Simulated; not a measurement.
**TlGeF$_{3}$: densities and their changes**

Space group P2_1/m. The cell comes from a database of computed structures, not from a measurement.

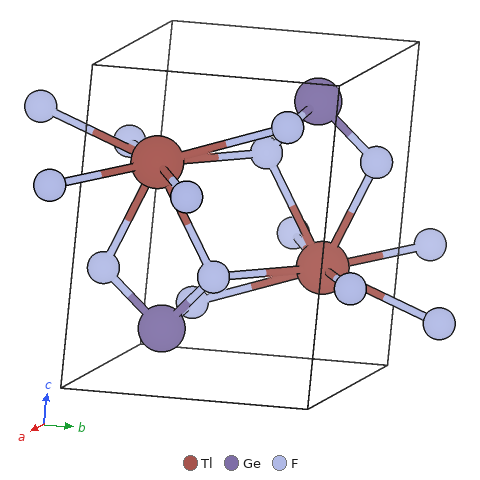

The conventional cell.

Input

```
crystal:
  lattice:
    - [4.7815946988, 0.0, 0.0]
    - [0.0, 5.84325105, 0.0]
    - [-1.9045757686, 0.0, 6.8981637796]
  atoms:
    - { symbol: Tl, position: [0.83891652, 0.25, 0.69298531] }
    - { symbol: Tl, position: [0.16108348, 0.75, 0.30701469] }
    - { symbol: Ge, position: [0.56484025, 0.25, 0.14159371] }
    - { symbol: Ge, position: [0.43515975, 0.75, 0.85840629] }
    - { symbol: F, position: [0.68045229, 0.02712063, 0.33092195] }
    - { symbol: F, position: [0.31954771, 0.52712063, 0.66907805] }
    - { symbol: F, position: [0.80700473, 0.75, 0.82860481] }
    - { symbol: F, position: [0.19299527, 0.25, 0.17139519] }
    - { symbol: F, position: [0.31954771, 0.97287937, 0.66907805] }
    - { symbol: F, position: [0.68045229, 0.47287937, 0.33092195] }
basis:
  ecutwfc: 500
  fft_grid_basis: typed
kpoints:
  mp_grid: { grid: [6, 4, 4] }
hamiltonian:
  xc: r2scan
  pseudopotentials: { kind: paw }
scf:
  occupations: { method: gaussian, width: 0.05 }
output:
  forces: true
  stress: true
  eigenvalues: true
  bader: true
  write_density: true
  volumetric_format: npy
  elf: true
```

Launched as:

```sh
dft run input.yaml --threads 2 --pin off --max-ram 4096MiB --backend cpu --events-out ev --progress --plain --runs-dir out
```

The picture shows the conventional cell (a = 4.78 Å, b = 5.84 Å, c = 7.16 Å, α = 90.00°, β = 105.43°, γ = 90.00°).

All numbers below come from DFT r2SCAN, scalar-relativistic, plane waves, PAW.

Core electrons are frozen (PAW), so the maps are meaningful between the atoms, not at the nuclei.

Part 1: Bonding charge

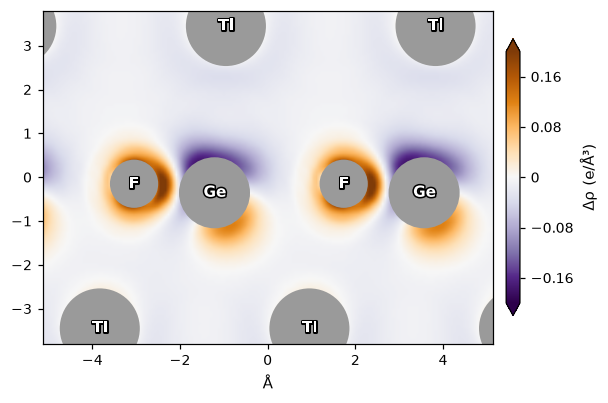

*Deformation density (self-consistent density less superposed neutral spherical atoms): a map on the (010) plane of the conventional cell, with grey discs over the atomic cores. Cores are masked to 0.9 Å (Tl), 0.8 Å (Ge) and 0.6 Å (F).*

Describe the bonding charge.

F–Ge (1.85 Å): Δρ is +0.05 e/Å³ at the midpoint (close to a masked core, so read it with care).
Over the whole cell, outside the masked cores, the largest gain lies at the edge of the masked core of F, and the largest loss lies at the edge of the masked core of Ge.
In all about 0.24 e an atom is rearranged against the free atoms.
Bader charges: Tl +0.89, Ge +1.45 and F −0.78 e.

Part 2: One group of states

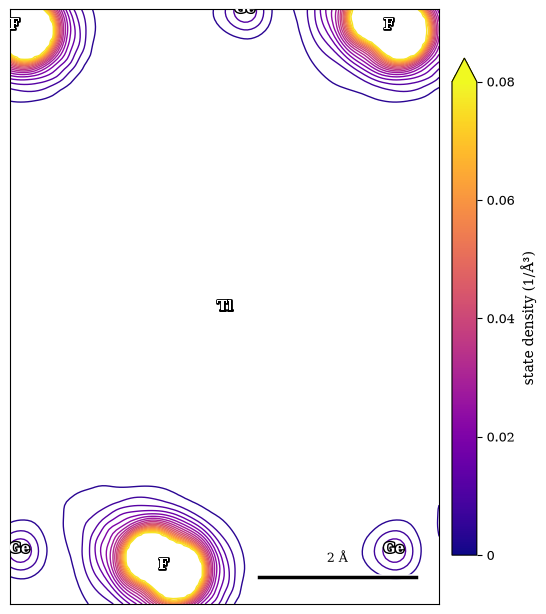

Density of the Kohn–Sham states from −5.8 to −3.8 eV about the valence-band maximum (the lower third of the upper valence band), scaled to one electron a cell: a map on the (010) plane of the conventional cell.

Describe these states.

Löwdin projections on the PAW files' atomic orbitals give F 2p (85 %).
- In space (atomic cells sized by Bader volumes) the density divides as F about 85 %, Tl about 10 % and Ge little.
- Little of the density lies between the atoms' surroundings.

Part 3: Change of volume

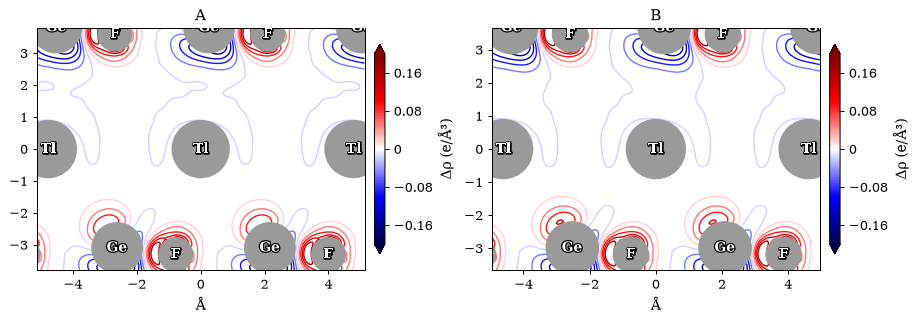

TlGeF$_{3}$: deformation density on the (010) plane of the conventional cell at two volumes, with the same fractional coordinates and one colour scale. Grey discs cover the cores. Panel B has 90 % of the volume of panel A.

What changes between the database cell and the scaled one?

The pressure is −0.2 GPa in A and 6.7 GPa in B. Bader charges in A: Tl +0.89, Ge +1.45 and F −0.78 e; in B: Tl +0.88, Ge +1.48 and F −0.79 e. The rearranged charge is 0.24 e an atom in A and 0.23 e in B. The scaled cell isn't relaxed: forces reach 1.8 eV/Å.

Part 4: Doping

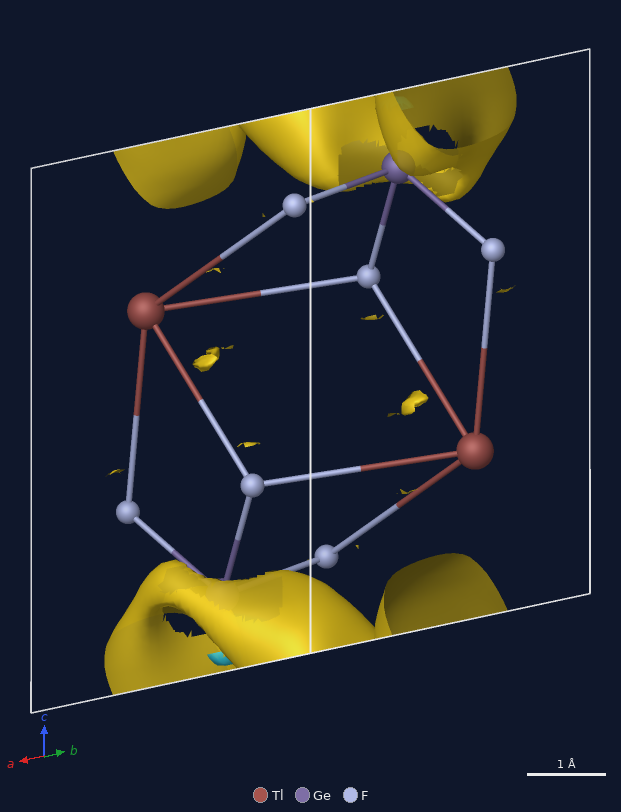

Where the extra electron sits when 1 electron is added to the 10-atom cell of the calculation (uniform compensating background, atoms fixed); the change of density for each carrier, counted positive where the carrier is: yellow surfaces at +0.015 and cyan ones at −0.015 1/Å³, in the conventional cell seen along [110] (the regions close to the nuclei are left out). Cores are masked to 0.9 Å (Tl), 0.8 Å (Ge) and 0.6 Å (F).

Describe the change of density.

Summed over atomic cells sized by the Bader volumes, the added electron divides as F about 35 %, Ge about 35 % and Tl about 30 %; the most favoured element is Ge, which fills 20 % of the volume.
- Over the whole cell, outside the cores, it is densest 1.2 Å from a germanium nucleus and 1.8 Å from a fluorine one.
- The counter-flow of charge adds up to under 0.1 e for each carrier.
- These are shares of the net change, screening included; the states that take the carrier can be more concentrated.
- This is very heavy doping, far beyond the dilute limit.

Part 5: Putting it together

The electron favours Ge (35 % of it on 20 % of the volume), in line with the bottom of the conduction band, which is mainly Ge 4p. A carrier enters the states at the band edge, and screening then spreads part of it over the cell. The two pressures give a mean stiffness −ΔP/Δln V of about 65 GPa over this range, with the atoms held at their fractional positions.

Run times: 4 timed runs behind this (inputs of 10 atoms) took 51 s to 2.1 min of wall time each, on 2 threads of Arm Neoverse N1. The hosts were shared, and the program was a development build.
